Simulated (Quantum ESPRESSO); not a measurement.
# Magnetic state of MnS2 (Hauerite) from several starts

Wanted: the moments of MnS2 (Hauerite) and the energy of each order that was tried.

Method: PBEsol with U = 4 eV on Mn d (ortho-atomic projectors); plane waves with GBRV 1.5 PBEsol potentials, no spin-orbit coupling, in Quantum ESPRESSO 7.5.

## Step 1: Set-up

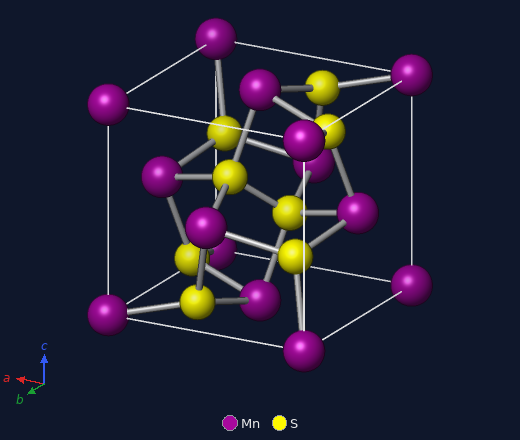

The starting structure, seen from a free direction (manganese purple, sulfur yellow). Bonds to atoms that aren't drawn are left out. Some periodic images of atoms are drawn too.

The cell comes from the Crystallography Open Database.

## Step 2: Start 1: ferro ++++

The signs are those of the starting moments on the seeded atoms, the atoms that are given a moment.

Input file pw.in:

```
&CONTROL
  calculation = 'scf'
  prefix = 'pwscf'
  outdir = './tmp'
  pseudo_dir = './pseudo'
  disk_io = 'nowf'
/
&SYSTEM
  ibrav = 0
  celldm(1) = 8
  nat = 12
  ntyp = 2
  ecutwfc = 40
  ecutrho = 280
  nbnd = 79
  occupations = 'smearing'
  smearing = 'fd'
  degauss = 0.00367493
  nspin = 2
  starting_magnetization(1) = 0.3
  starting_magnetization(2) = 0
/
&ELECTRONS
  conv_thr = 2.4d-08
  electron_maxstep = 150
  mixing_beta = 0.3
/
ATOMIC_SPECIES
Mn     54.9380 mn_pbesol_v1.5.uspp.F.UPF
S      32.0600 s_pbesol_v1.4.uspp.F.UPF
CELL_PARAMETERS alat
   1.4402075227304    0.0000000000000    0.0000000000000
   0.0000000000000    1.4402075227304    0.0000000000000
   0.0000000000000    0.0000000000000    1.4402075227304
ATOMIC_POSITIONS crystal
Mn      0.0000000000    0.0000000000    0.0000000000
Mn      0.5000000000    0.0000000000    0.5000000000
Mn      0.5000000000    0.5000000000    0.0000000000
Mn      0.0000000000    0.5000000000    0.5000000000
S       0.4012000000    0.4012000000    0.4012000000
S       0.0988000000    0.5988000000    0.9012000000
S       0.9012000000    0.0988000000    0.5988000000
S       0.5988000000    0.9012000000    0.0988000000
S       0.5988000000    0.5988000000    0.5988000000
S       0.9012000000    0.4012000000    0.0988000000
S       0.0988000000    0.9012000000    0.4012000000
S       0.4012000000    0.0988000000    0.9012000000
K_POINTS automatic
4 4 4 0 0 0
HUBBARD {ortho-atomic}
U Mn-3d 4.0000
```

Command:

```sh
$ OMP_NUM_THREADS=1 mpirun -n 4 pw.x -nk 4 -in pw.in > pw.out
```

The log of the run:

```text
Program PWSCF v.7.5 starts

     Message from routine setup:
     using ibrav=0 with symmetry is DISCOURAGED, use correct ibrav instead

     K-points division:     npool     =       4
     Subspace diagonalization in iterative solution of the eigenvalue problem:

     G-vector sticks info
     --------------------
     sticks:   dense  smooth     PW     G-vecs:    dense   smooth      PW
     Sum        2965    1693    489               121265    52299    8217

     Using Slab Decomposition

     bravais-lattice index     =            0
     lattice parameter (alat)  =       8.0000  a.u.
     unit-cell volume          =    1529.4849 (a.u.)^3
     number of atoms/cell      =           12
     number of atomic types    =            2
     number of electrons       =       108.00
     number of Kohn-Sham states=           79
     kinetic-energy cutoff     =      40.0000  Ry
     charge density cutoff     =     280.0000  Ry
     scf convergence threshold =      2.4E-08
     mixing beta               =       0.3000
     number of iterations used =            8  plain     mixing
     Exchange-correlation= SLA  PW   PSX  PSC
                           (   1   4  10   8   0   0   0)
     Hubbard projectors: ortho-atomic
     Hubbard parameters of DFT+U (Dudarev formulation) in eV:
     U(Mn-3d) =  4.0000

     Internal variables: lda_plus_u =T, lda_plus_u_kind = 0

     Internal variables: orbital_resolved =F, hub_pot_fix =F, apply_U = F

     celldm(1)=   8.000000  celldm(2)=   0.000000  celldm(3)=   0.000000
     celldm(4)=   0.000000  celldm(5)=   0.000000  celldm(6)=   0.000000

     crystal axes: (cart. coord. in units of alat)
               a(1) = (   1.440208   0.000000   0.000000 )
               a(2) = (   0.000000   1.440208   0.000000 )
               a(3) = (   0.000000   0.000000   1.440208 )

     reciprocal axes: (cart. coord. in units 2 pi/alat)
               b(1) = (  0.694344  0.000000  0.000000 )
               b(2) = (  0.000000  0.694344  0.000000 )
               b(3) = (  0.000000  0.000000  0.694344 )

     PseudoPot. # 1 for Mn read from file:
     mn_pbesol_v1.5.uspp.F.UPF
     Pseudo is Ultrasoft + core correction, Zval = 15.0
     Generated by new atomic code, or converted to UPF format
     Using radial grid of  859 points,  6 beta functions with:
                l(1) =   0
                l(2) =   0
                l(3) =   1
                l(4) =   1
                l(5) =   2
                l(6) =   2
     Q(r) pseudized with  8 coefficients,  rinner =    0.950   0.950   0.950
                                                       0.950   0.950

     PseudoPot. # 2 for S  read from file:
     s_pbesol_v1.4.uspp.F.UPF
     Pseudo is Ultrasoft + core correction, Zval =  6.0
     Generated by new atomic code, or converted to UPF format
     Using radial grid of  907 points,  6 beta functions with:
                l(1) =   0
                l(2) =   0
                l(3) =   1
                l(4) =   1
                l(5) =   2
                l(6) =   2
     Q(r) pseudized with  8 coefficients,  rinner =    1.300   1.300   1.300
                                                       1.300   1.300

     atomic species   valence    mass     pseudopotential
     Mn               15.00    54.93800     Mn( 1.00)
     S                 6.00    32.06000     S ( 1.00)

     Starting magnetic structure
     atomic species   magnetization
     Mn              0.300
     S               0.000

     24 Sym. Ops., with inversion, found (18 have fractional translation)

   Cartesian axes

     site n.     atom                  positions (alat units)
         1        Mn     tau(   1) = (   0.0000000   0.0000000   0.0000000  )
         2        Mn     tau(   2) = (   0.7201038   0.0000000   0.7201038  )
         3        Mn     tau(   3) = (   0.7201038   0.7201038   0.0000000  )
         4        Mn     tau(   4) = (   0.0000000   0.7201038   0.7201038  )
         5        S      tau(   5) = (   0.5778113   0.5778113   0.5778113  )
         6        S      tau(   6) = (   0.1422925   0.8623963   1.2979150  )
         7        S      tau(   7) = (   1.2979150   0.1422925   0.8623963  )
         8        S      tau(   8) = (   0.8623963   1.2979150   0.1422925  )
         9        S      tau(   9) = (   0.8623963   0.8623963   0.8623963  )
        10        S      tau(  10) = (   1.2979150   0.5778113   0.1422925  )
        11        S      tau(  11) = (   0.1422925   1.2979150   0.5778113  )
        12        S      tau(  12) = (   0.5778113   0.1422925   1.2979150  )

     number of k points=    11  Fermi-Dirac smearing, width (Ry)=  0.0037
                       cart. coord. in units 2pi/alat
        k(    1) = (   0.0000000   0.0000000   0.0000000), wk =   0.0156250
        k(    2) = (   0.0000000   0.0000000   0.1735861), wk =   0.0937500
        k(    3) = (   0.0000000   0.0000000  -0.3471722), wk =   0.0468750
        k(    4) = (   0.0000000   0.1735861   0.1735861), wk =   0.1875000
        k(    5) = (   0.0000000   0.1735861  -0.3471722), wk =   0.0937500
        [... 6 further k-points ...]

     Dense  grid:   121265 G-vectors     FFT dimensions: (  64,  64,  64)

     Smooth grid:    52299 G-vectors     FFT dimensions: (  48,  48,  48)

     Check: negative core charge=   -0.000027
     Generating pointlists ...
     new r_m :   0.2524 (alat units)  2.0191 (a.u.) for type    1
     new r_m :   0.2033 (alat units)  1.6266 (a.u.) for type    2

     Initial potential from superposition of free atoms

     starting charge     105.9994, renormalised to     108.0000

     STARTING HUBBARD OCCUPATIONS:

     =================== HUBBARD OCCUPATIONS ===================
     ------------------------ ATOM    1 ------------------------
     Tr[ns(  1)] (up, down, total) =   5.00000  0.00000  5.00000
     Atomic magnetic moment for atom   1 =   5.00000
     [... lines left out ...]
     ------------------------ ATOM    2 ------------------------
     Tr[ns(  2)] (up, down, total) =   5.00000  0.00000  5.00000
     Atomic magnetic moment for atom   2 =   5.00000
     [... lines left out ...]
     ------------------------ ATOM    3 ------------------------
     Tr[ns(  3)] (up, down, total) =   5.00000  0.00000  5.00000
     Atomic magnetic moment for atom   3 =   5.00000
     [... lines left out ...]
     ------------------------ ATOM    4 ------------------------
     Tr[ns(  4)] (up, down, total) =   5.00000  0.00000  5.00000
     Atomic magnetic moment for atom   4 =   5.00000
     [... lines left out ...]
     Number of occupied Hubbard levels =   20.0000

     Atomic wfc used for Hubbard projectors are orthogonalized

     Starting wfcs are   84 randomized atomic wfcs

     Self-consistent Calculation

     iteration #  1     ecut=    40.00 Ry     beta= 0.30
     Davidson diagonalization with overlap
     ethr =  1.00E-02,  avg # of iterations =  5.0

     =================== HUBBARD OCCUPATIONS ===================
     ------------------------ ATOM    1 ------------------------
     Tr[ns(  1)] (up, down, total) =   4.89580  0.17235  5.06814
     Atomic magnetic moment for atom   1 =   4.72345
     [... lines left out ...]
     ------------------------ ATOM    2 ------------------------
     Tr[ns(  2)] (up, down, total) =   4.89580  0.17235  5.06814
     Atomic magnetic moment for atom   2 =   4.72345
     [... lines left out ...]
     ------------------------ ATOM    3 ------------------------
     Tr[ns(  3)] (up, down, total) =   4.89580  0.17235  5.06814
     Atomic magnetic moment for atom   3 =   4.72345
     [... lines left out ...]
     ------------------------ ATOM    4 ------------------------
     Tr[ns(  4)] (up, down, total) =   4.89580  0.17235  5.06814
     Atomic magnetic moment for atom   4 =   4.72345
     [... lines left out ...]
     Number of occupied Hubbard levels =   20.2726

     Threshold (ethr) on eigenvalues was too large:
     Diagonalizing with lowered threshold

     Davidson diagonalization with overlap
     ethr =  9.45E-04,  avg # of iterations =  1.8

     total energy              =   -1036.20938297 Ry
     estimated scf accuracy    <       1.11849839 Ry

     total magnetization       =    19.97 Bohr mag/cell
     absolute magnetization    =    19.97 Bohr mag/cell

     iteration #  2     ecut=    40.00 Ry     beta= 0.30
     Davidson diagonalization with overlap
     ethr =  1.04E-03,  avg # of iterations =  2.0

     total energy              =   -1036.39752623 Ry
     estimated scf accuracy    <       0.11660094 Ry

     total magnetization       =    20.00 Bohr mag/cell
     absolute magnetization    =    20.00 Bohr mag/cell

     iteration #  3     ecut=    40.00 Ry     beta= 0.30
     Davidson diagonalization with overlap
     ethr =  1.08E-04,  avg # of iterations =  6.6

     negative rho (up, down):  0.000E+00 1.868E-03

     total energy              =   -1036.42027843 Ry
     estimated scf accuracy    <       0.04863773 Ry

     total magnetization       =    20.00 Bohr mag/cell
     absolute magnetization    =    20.00 Bohr mag/cell

     [... further iterations left out ...]

     iteration #  9     ecut=    40.00 Ry     beta= 0.30
     Davidson diagonalization with overlap
     ethr =  3.22E-09,  avg # of iterations =  4.0

     negative rho (up, down):  0.000E+00 2.720E-03

     total energy              =   -1036.42600972 Ry
     estimated scf accuracy    <       0.00000026 Ry

     total magnetization       =    20.00 Bohr mag/cell
     absolute magnetization    =    20.00 Bohr mag/cell

     iteration # 10     ecut=    40.00 Ry     beta= 0.30
     Davidson diagonalization with overlap
     ethr =  2.41E-10,  avg # of iterations =  4.3

     negative rho (up, down):  0.000E+00 2.720E-03

     total energy              =   -1036.42600997 Ry
     estimated scf accuracy    <       0.00000007 Ry

     total magnetization       =    20.00 Bohr mag/cell
     absolute magnetization    =    20.00 Bohr mag/cell

     iteration # 11     ecut=    40.00 Ry     beta= 0.30
     Davidson diagonalization with overlap
     ethr =  6.23E-11,  avg # of iterations =  2.4

     negative rho (up, down):  0.000E+00 2.720E-03

     total energy              =   -1036.42600999 Ry
     estimated scf accuracy    <       0.00000005 Ry

     total magnetization       =    20.00 Bohr mag/cell
     absolute magnetization    =    20.00 Bohr mag/cell

     iteration # 12     ecut=    40.00 Ry     beta= 0.30
     Davidson diagonalization with overlap
     ethr =  4.59E-11,  avg # of iterations =  2.0

     negative rho (up, down):  0.000E+00 2.719E-03

     Magnetic moment per site  (integrated on atomic sphere of radius R)
     atom   1 (R=0.252)  charge= 13.1387  magn=  4.4502
     atom   2 (R=0.252)  charge= 13.1387  magn=  4.4502
     atom   3 (R=0.252)  charge= 13.1387  magn=  4.4502
     atom   4 (R=0.252)  charge= 13.1387  magn=  4.4502
     atom   5 (R=0.203)  charge=  3.1497  magn=  0.0453
     atom   6 (R=0.203)  charge=  3.1497  magn=  0.0453
     atom   7 (R=0.203)  charge=  3.1497  magn=  0.0453
     atom   8 (R=0.203)  charge=  3.1497  magn=  0.0453
     atom   9 (R=0.203)  charge=  3.1497  magn=  0.0453
     atom  10 (R=0.203)  charge=  3.1497  magn=  0.0453
     atom  11 (R=0.203)  charge=  3.1497  magn=  0.0453
     atom  12 (R=0.203)  charge=  3.1497  magn=  0.0453

     End of self-consistent calculation

     =================== HUBBARD OCCUPATIONS ===================
     ------------------------ ATOM    1 ------------------------
     Tr[ns(  1)] (up, down, total) =   4.96536  0.27601  5.24137
     Atomic magnetic moment for atom   1 =   4.68935
     [... lines left out ...]
     ------------------------ ATOM    2 ------------------------
     Tr[ns(  2)] (up, down, total) =   4.96536  0.27601  5.24137
     Atomic magnetic moment for atom   2 =   4.68935
     [... lines left out ...]
     ------------------------ ATOM    3 ------------------------
     Tr[ns(  3)] (up, down, total) =   4.96536  0.27601  5.24137
     Atomic magnetic moment for atom   3 =   4.68935
     [... lines left out ...]
     ------------------------ ATOM    4 ------------------------
     Tr[ns(  4)] (up, down, total) =   4.96536  0.27601  5.24137
     Atomic magnetic moment for atom   4 =   4.68935
     [... lines left out ...]
     Number of occupied Hubbard levels =   20.9655

     [... lines left out ...]
     the Fermi energy is     9.2848 ev

!    total energy              =   -1036.42601001 Ry
     estimated scf accuracy    <          5.7E-09 Ry
     smearing contrib. (-TS)   =      -0.00000933 Ry
     internal energy E=F+TS    =   -1036.42600069 Ry

     The total energy is F=E-TS. E is the sum of the following terms:
     one-electron contribution =    -591.49685377 Ry
     hartree contribution      =     334.29221173 Ry
     xc contribution           =    -172.81074522 Ry
     ewald contribution        =    -606.57718300 Ry
     Hubbard energy            =       0.16656958 Ry

     total magnetization       =    20.00 Bohr mag/cell
     absolute magnetization    =    20.00 Bohr mag/cell

     convergence has been achieved in  12 iterations

=------------------------------------------------------------------------------=
   JOB DONE.
=------------------------------------------------------------------------------=
```

It took 2.8 min on 4 MPI ranks of Intel Xeon Platinum 8259CL at 2.50GHz (Skylake/Cascade Lake), shared host; peak memory 1.2 GiB; 11 min of CPU time.

Spin moment in the atom's sphere by atom:

```
atom  spin moment in the atom's sphere (μB)
 Mn1                                   4.45
 Mn2                                   4.45
 Mn3                                   4.45
 Mn4                                   4.45
  S5                                   0.05
  S6                                   0.05
  S7                                   0.05
  S8                                   0.05
  S9                                   0.05
 S10                                   0.05
 S11                                   0.05
 S12                                   0.05
```

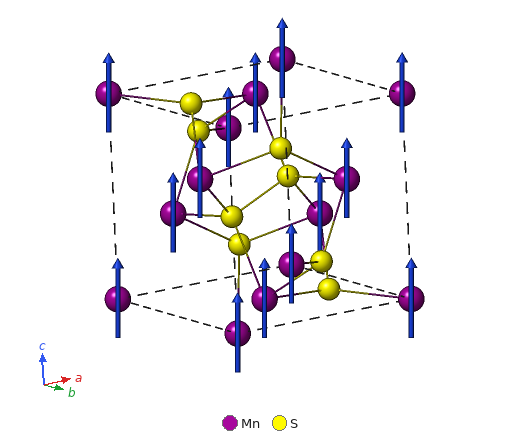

Spin moment in the atom's sphere as arrows, the longest 4.45 μB. Up and down stand for the sign. Arrows give size and sign along the axis of quantisation, drawn up and down the page. Bonds to atoms that aren't drawn are left out. Some periodic images of atoms are drawn too.

Numbers from this step:

```yaml
smearing_term_ts: 1.27e-4 eV
magnetization: 20 μB
absolute_magnetization: 20.00 μB
final_state: ferromagnetic
```

(Part 1 of 2 ends here.)

[Logs and program files are shortened in this print: banners, set-up blocks, solver, clock and traceback lines can be left out without a mark of their own.]

[Logs are printed without paths, hosts, clocks, repeated set-up lines and the standing remarks that a program may print on its own settings, such as how far it seeks lower states.]

[Hosts, paths, dates, database ids (printed as entryN), source tags and the programs' standing remarks are cut or masked in the printed files.]

[Where a cell is said to come from a database of computed structures, the database is the Materials Project.]
